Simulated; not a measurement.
# MoSe₂: projected density of states

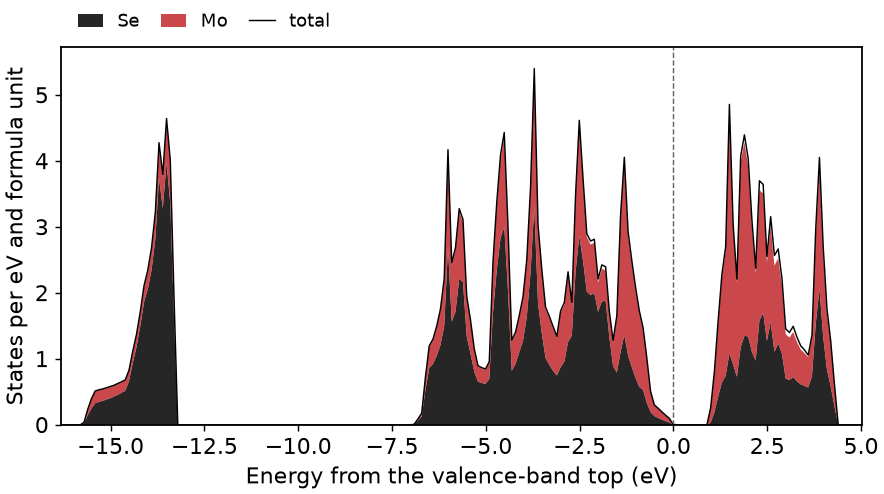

MoSe₂, trigonal, space group R3m (No. 160); a = 3.292 Å and c = 19.392 Å. An r²SCAN calculation by the program (a plane-wave cutoff of 500 eV and 10 × 10 × 10 k-points); the density of states was taken on 14 × 14 × 14 k-points. Zero is the top of the valence band.

At the top of the valence band, within 1 eV of its edge, the states are mainly Mo 4d (62 %) with Se 4p (34 %). A gap of 1.0 eV follows; the lowest empty states (up to 1.5 eV above the edge) are mainly Mo 4d (63 %) with Se 4p (32 %). The highest peak of filled states in the plot, at about −3.7 eV, is mainly Se 4p (60 %) with Mo 4d (36 %).

r²SCAN as a rule gives too small a gap. MoSe₂ normally takes another structure (P6₃/mmc).

Run time: 60 s on 2 threads of Arm Neoverse V2, shared host (SCF, fields at the nuclei and DOS, r2SCAN, MoSe2, 3 atoms, k-mesh 10×10×10, cutoff 500 eV, dense mesh 14×14×14).
